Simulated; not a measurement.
# Valence spectra of K₂S from ultraviolet to X-rays

K₂S (space group Fm3̄m, No. 225), with a = 7.391 Å. Calculated with the PBEsol functional (a plane-wave cutoff of 420 eV and 6 × 6 × 6 k-points); the density of states was taken on 10 × 10 × 10 k-points. Each shell's density of states is weighted with its atomic cross section and its angular factor (linearly polarised light, analyser at 30°) and broadened (Gaussian of 0.2 eV, Lorentzian of 0.05 eV growing by 0.08 eV per eV of depth).

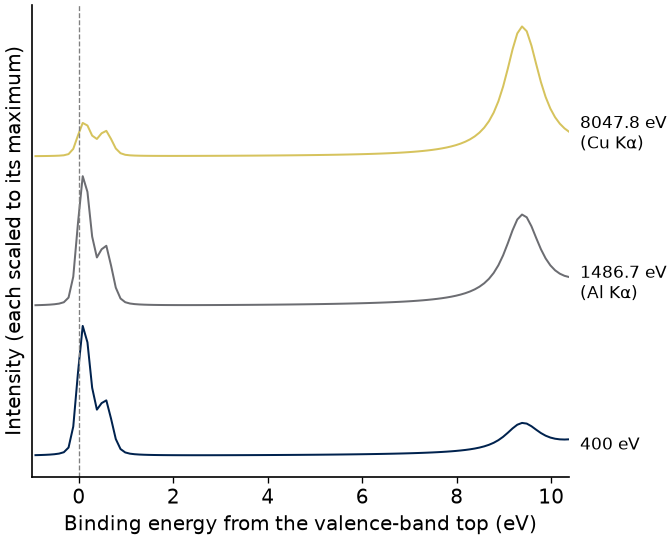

Shares of the plotted intensity:

```
    photon energy  S 3s (%)  S 3p (%)  K 3p (%)
           400 eV        25        54        20
1486.7 eV (Al Kα)        49        33        16
8047.8 eV (Cu Kα)        82         9         5
```

The strongest peak in the plot lies at 0.1 eV for 400 eV photons and at 9.4 eV for 8047.8 eV photons. S 3s gives 25 % of the plotted intensity at 400 eV and 82 % at 8047.8 eV. Another strong line lies outside the plot: K 3p at 12.6 eV. With the lifetime broadening chosen here, its tail reaches into the plot and counts in the shares.

Kohn–Sham levels stand in for ionisation energies here, which is an approximation.

Measured cost: 0.83 s on 8 threads of Arm Neoverse V2, shared host (SCF and DOS, PBEsol, K2S, 3 atoms, k-mesh 6×6×6, cutoff 420 eV, dense mesh 10×10×10).
